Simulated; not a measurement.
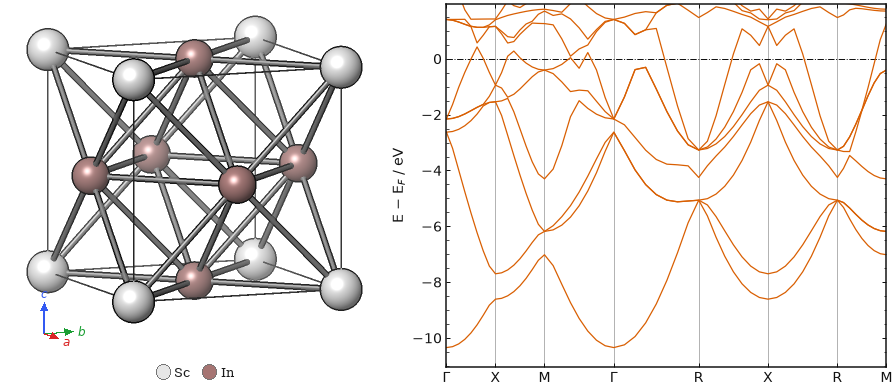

Band structure, beside the structure. Energies are counted from the Fermi level. The path runs straight from each named point to the next.

System: ScIn3, space group Pm-3m, 4 atoms in the cell; a = 4.50 Å, b = 4.50 Å, c = 4.50 Å, α = 90.00°, β = 90.00°, γ = 90.00°.

DFT, r2SCAN, all-electron PAW with datasets made for the crystal, scalar-relativistic, no spin polarisation, 9×9×9 k mesh, Fermi-Dirac smearing of 0.03 eV.

Question: Metal, semiconductor or insulator?

Answer: A metal: 2 bands cross the Fermi level along this path.

Question: On which lines of the path do bands cross the Fermi level?

Answer: Bands cross the Fermi level on every line of the path.

The run behind this (4 atoms in its input) took 53 s of wall time on one thread (processor not recorded). The program was a development build.
